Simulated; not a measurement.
# CH2IN: reading failed and doubtful runs

5 inputs were typed for CH2IN. Each is run as it stands; the log then has to tell whether the result can be used.

Program: an electronic-structure code, Gaussian basis. Level of theory: the settings change from run to run. These are calculated values, not measurements.

1 further run of the same task is left out (for a known fault of the program).

## 1. The molecule

The structure was relaxed beforehand with PBE0-D4 in a triple-zeta def2 set. I takes a core potential in def2 sets; no spin-orbit term is included.

SMILES `N=CI`, 5 atoms, charge 0, spin multiplicity 1.

Atoms are counted from 1 here; the program's logs count them from 0.

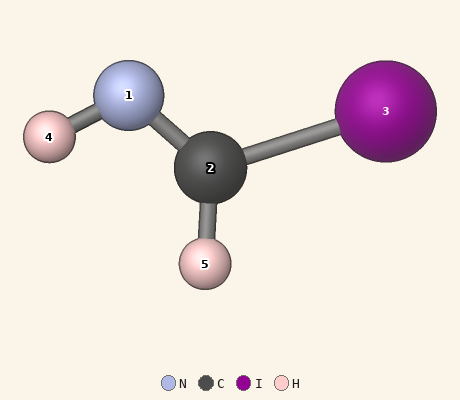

The structure; nitrogen light blue, carbon dark grey, iodine purple, hydrogen pink; atoms are numbered from 1 in the order of the file.

## 2. Attempt 1

Contents of in.yaml:

```yaml
crystal:
  periodic: [false, false, false]
  atoms:
    - {symbol: N, position_ang: [-0.913902, -0.414762, 0.180783]}
    - {symbol: C, position_ang: [0.209961, 0.070668, -0.047674]}
    - {symbol: I, position_ang: [1.876500, -0.452150, 1.126084]}
    - {symbol: H, position_ang: [-1.612117, -0.060792, -0.474915]}
    - {symbol: H, position_ang: [0.489359, 0.783437, -0.825680]}
basis:
  gaussian: {orbitals: ANO-RCC-VTZP, fitting: {mean_field: cc-pVTZ-jkfit}}
hamiltonian: {xc: {name: PBEsol}}
output: {forces: true}
```

The run is started by

```
$ dft run in.yaml --threads 2 --pin off --events-out ev --progress --plain --max-ram 4352MiB
```

The log of the run:

```text
Functional definition: PBEsol
  name "PBEsol"
  cite "Perdew et al., Phys. Rev. Lett. 100, 136406 (2008) doi:10.1103/PhysRevLett.100.136406"
  cite "Perdew, Burke & Ernzerhof, Phys. Rev. Lett. 77, 3865 (1996) doi:10.1103/PhysRevLett.77.3865"
  parent pbesol
  exchange = pbesol_x
  correlation = pbesol_c
Error: <dir> the basis set cc-pVTZ-JKFIT has no functions for I
```

It took 0.1 s on 2 threads of Arm Neoverse V2, shared host.

Diagnosis: Refused before any calculation. The fitting set named has no entry for an element of this molecule. Cure: leave the fitting key out, or name a set that covers all elements and suits the basis.

## 3. Attempt 2

Contents of in.yaml:

```yaml
crystal:
  periodic: [false, false, false]
  atoms:
    - {symbol: N, position_ang: [-0.913902, -0.414762, 0.180783]}
    - {symbol: C, position_ang: [0.209961, 0.070668, -0.047674]}
    - {symbol: I, position_ang: [1.876500, -0.452150, 1.126084]}
    - {symbol: H, position_ang: [-1.612117, -0.060792, -0.474915]}
    - {symbol: H, position_ang: [0.489359, 0.783437, -0.825680]}
basis:
  gaussian: {orbitals: def2-TZVPD, nuclear_model: gaussian}
hamiltonian: {xc: {name: HF}}
correlation: {active_space: {window: {electrons: 40, orbitals: 30}}}
```

The command is unchanged.

The log of the run:

```text
Functional definition: HF
  name "HF"
  cite "Fock, Z. Phys. 61, 126 (1930) doi:10.1007/BF01340294"
  parent pbe
  exchange = exact_x
  correlation = 0
1155 factors; integrals over basis functions are off by at most 8.5e-4 eV
mean field evaluation 1: about -10614.0623 eV, gradient 3.1e1 eV
mean field evaluation 2: about -10614.1084 eV, gradient 3.1e1 eV
mean field evaluation 4: about -10616.4038 eV, gradient 3.2e0 eV
mean field evaluation 8: about -10616.4699 eV, gradient 2.5e-1 eV
mean field -10616.47031251 eV, -390.1480878826 hartree, gradient 6.6e-6 eV, S^2 0.000000; 0 other end points of the search recorded, 0 dependent functions left out
reference -10616.47031251 eV, -390.1480878826 hartree; 20, 20 occupied and 131, 131 virtual orbitals, 1155 factors
Error: with its determinants' occupation strings and the model space of its search, the run needs 172.26 GiB of memory, and 4.25 GiB are given
refused for memory
```

Run time: 15 s. Hardware: 2 threads of Arm Neoverse V2, shared host; peak memory 0.86 GiB.

Diagnosis: The run stopped with a refusal. The line that matters: «with its determinants' occupation strings and the model space of its search, the run needs 172.26 GiB of memory, and 4.25 GiB are given» The job doesn't fit into the memory allowed. It asks for 172.26 GiB, and 4.25 GiB are there. What to do: give it more memory, or shrink what the message names as the largest carriers.

## 4. Attempt 3

Contents of in.yaml:

```yaml
crystal:
  periodic: [false, false, false]
  atoms:
    - {symbol: N, position_ang: [-0.913902, -0.414762, 0.180783]}
    - {symbol: C, position_ang: [0.209961, 0.070668, -0.047674]}
    - {symbol: I, position_ang: [1.876500, -0.452150, 1.126084]}
    - {symbol: H, position_ang: [-1.612117, -0.060792, -0.474915]}
    - {symbol: H, position_ang: [-0.613902, -0.364762, 0.480783]}
basis:
  gaussian: {orbitals: def2-SVP, nuclear_model: gaussian}
hamiltonian: {xc: {name: rPW86-PBE}, dispersion: d3bj}
accuracy: high
output: {forces: true}
```

Same command.

The log of the run:

```text
Functional definition: rPW86-PBE
  name "rPW86-PBE"
  cite "Murray, Lee & Langreth, J. Chem. Theory Comput. 5, 2754 (2009) doi:10.1021/ct900365q"
  cite "Perdew, Burke & Ernzerhof, Phys. Rev. Lett. 77, 3865 (1996) doi:10.1103/PhysRevLett.77.3865"
  parent pbe
  exchange = rpw86_x
  correlation = pbe_c
1491 factors; integrals over basis functions are off by at most 3.3e-9 eV
mean field evaluation 1: about -10590.6072 eV, gradient 1.2e2 eV
mean field evaluation 2: about -10353.3526 eV, gradient 2.6e2 eV
mean field evaluation 4: about -10620.9221 eV, gradient 3.1e1 eV
mean field evaluation 8: about -10623.5604 eV, gradient 5.9e-1 eV
mean field evaluation 16: about -10623.5609 eV, gradient 6.1e-5 eV
mean field -10623.56085886 eV, -390.4086606548 hartree, gradient 8.7e-8 eV, S^2 0.000000; 0 other end points of the search recorded, 0 dependent functions left out
the calculation of the forces begins
reference -10623.56086765 eV, -390.4086609779 hartree; 20, 20 occupied and 44, 44 virtual orbitals, 1491 factors
Total energy: -10623.65253651 eV, -390.4120297466 hartree
Atom 0 at    -0.913902    -0.414762     0.180783 Å, force  -196.145204   -32.136520  -201.505574 eV/Å
Atom 1 at     0.209961     0.070668    -0.047674 Å, force     7.703159     5.767021    -8.877777 eV/Å
Atom 2 at     1.876500    -0.452150     1.126084 Å, force     0.586201    -0.658558     1.363259 eV/Å
Atom 3 at    -1.612117    -0.060792    -0.474915 Å, force     0.062428    -0.377754     1.443854 eV/Å
Atom 4 at    -0.613902    -0.364762     0.480783 Å, force   187.793416    27.405812   207.576238 eV/Å
Dipole moment:    -0.500886    -0.050277    -0.033132 e Å
```

Run time: 4.8 s. Hardware: 2 threads of Arm Neoverse V2, shared host; peak memory 0.25 GiB.

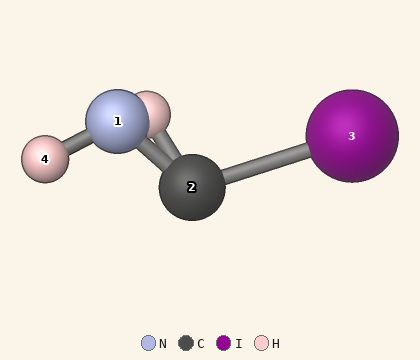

The geometry of this input.

Diagnosis: The run converged, but a converged run isn't a right one. One atom was put on top of another. The shortest distance is 0.43 Å (N1–H5), against 1.02 Å in the relaxed molecule. Its energy is no property of the relaxed molecule. Cure: restore the atom's position.

## 5. Attempt 4

Contents of in.yaml:

```yaml
crystal:
  periodic: [false, false, false]
  atoms:
    - {symbol: N, position_ang: [-0.913902, -0.414762, 0.180783]}
    - {symbol: C, position_ang: [0.209961, 0.070668, -0.047674]}
    - {symbol: I, position_ang: [1.876500, -0.452150, 1.126084]}
    - {symbol: H, position_ang: [-1.612117, -0.060792, -0.474915]}
    - {symbol: H, position_ang: [0.489359, 0.783437, -0.825680]}
basis:
  gaussian: {orbitals: def2-SVPD}
magnetization: {spin_polarized: true, initial_magnetization: 6}
hamiltonian: {xc: {name: CAM-B3LYP}, pseudopotentials: {relativity: none}}
```

Same command.

The log of the run:

```text
Functional definition: CAM-B3LYP
  name "CAM-B3LYP"
  cite "Yanai, Tew & Handy, Chem. Phys. Lett. 393, 51 (2004) doi:10.1016/j.cplett.2004.06.011"
  cite "Iikura, Tsuneda, Yanai & Hirao, J. Chem. Phys. 115, 3540 (2001) doi:10.1063/1.1383587"
  cite "Becke, Phys. Rev. A 38, 3098 (1988) doi:10.1103/PhysRevA.38.3098"
  cite "Lee, Yang & Parr, Phys. Rev. B 37, 785 (1988) doi:10.1103/PhysRevB.37.785"
  cite "Vosko, Wilk & Nusair, Can. J. Phys. 58, 1200 (1980) doi:10.1139/p80-159"
  parameter alpha = 0.19
  parameter beta = 0.46
  parameter omega = 0.33/bohr
  parameter ac = 0.81
  # Exact exchange under (alpha + beta erf(omega r))/r, Becke's under what is left of 1/r.
  exchange = (1 - alpha - beta)*b88_x + beta*b88_x_sr(omega) + alpha*exact_x + beta*exact_x_lr(omega)
  correlation = (1 - ac)*vwn5_c + ac*lyp_c
893 factors; their error is unknown
317 factors; integrals over basis functions are off by at most 3.8e-5 eV
mean field evaluation 1: about -10627.8017 eV, gradient 4.0e1 eV
mean field evaluation 2: about -10535.3695 eV, gradient 1.1e2 eV
mean field evaluation 4: about -10639.1156 eV, gradient 9.9e0 eV
mean field evaluation 8: about -10639.7304 eV, gradient 2.4e-1 eV
mean field evaluation 16: about -10639.9060 eV, gradient 1.4e-1 eV
mean field evaluation 32: about -10639.4287 eV, gradient 2.5e0 eV
mean field -10639.90613188 eV, -391.0093383591 hartree, gradient 1.6e-5 eV, S^2 12.010612; 6 other end points of the search recorded, 0 dependent functions left out
reference -10639.90623825 eV, -391.0093422683 hartree; 23, 17 occupied and 68, 74 virtual orbitals, 893 factors
Total energy: -10639.90623825 eV, -391.0093422683 hartree
```

Wall time 6.5 s (2 threads of Arm Neoverse V2, shared host); peak memory 0.33 GiB.

What is wrong: It ended without an error, which proves nothing about the input. The spin is set far too high for this molecule. It asks for 6 unpaired electrons; the ground state has 0. Its energy belongs to an excited spin state, not the ground state. Fix: set initial_magnetization back to that of the ground state.

## 6. Attempt 5

Contents of in.yaml:

```yaml
crystal:
  periodic: [false, false, false]
  atoms:
    - {symbol: N, position_ang: [-0.913902, -0.414762, 0.180783]}
    - {symbol: C, position_ang: [0.209961, 0.070668, -0.047674]}
    - {symbol: I, position_ang: [1.876500, -0.452150, 1.126084]}
    - {symbol: H, position_ang: [-1.612117, -0.060792, -0.474915]}
    - {symbol: H, position_ang: [0.489359, 0.783437, -0.825680]}
basis:
  gaussian: {orbitals: def2-SVP}
hamiltonian: {xc: {name: PBE}}
correlation: {method: rpa}
md: {timestep: 1 fs, n_steps: 50, ensemble: nvt_langevin, temperature: 300, initial_velocities: maxwell_boltzmann, friction: 0.01, seed: 556}
```

The command is unchanged.

The log of the run:

```text
Error: forces are implemented only for Hartree–Fock and Kohn–Sham states of molecules, for MP2, coupled cluster and FCI on these and for active spaces without a correction or with SC-NEVPT2: ask for no forces
```

Wall time 0.05 s (2 threads of Arm Neoverse V2, shared host).

**Diagnosis.** The program refused the input. The last message tells what the program can't do with this input.

## 7. How the tries ended

| attempt | level | ended | cause | time |
| --- | --- | --- | --- | --- |
| 1 | PBEsol/ANO-RCC-VTZP | refused | the fitting set named has no entry for an element of this molecule | 0.1 s |
| 2 | HF/def2-TZVPD | refused | the job doesn't fit into the memory allowed | 15 s |
| 3 | rPW86-PBE/def2-SVP | converged | one atom was put on top of another | 4.8 s |
| 4 | CAM-B3LYP/def2-SVPD | converged | the spin is set far too high for this molecule | 6.5 s |
| 5 | RPA/def2-SVP | refused | see the message | 0.05 s |

**Reading.** 3 refused, 2 converged. The dangerous case is the input that converges on a wrong geometry, charge, spin, basis or grid: often only a look at the input shows it.
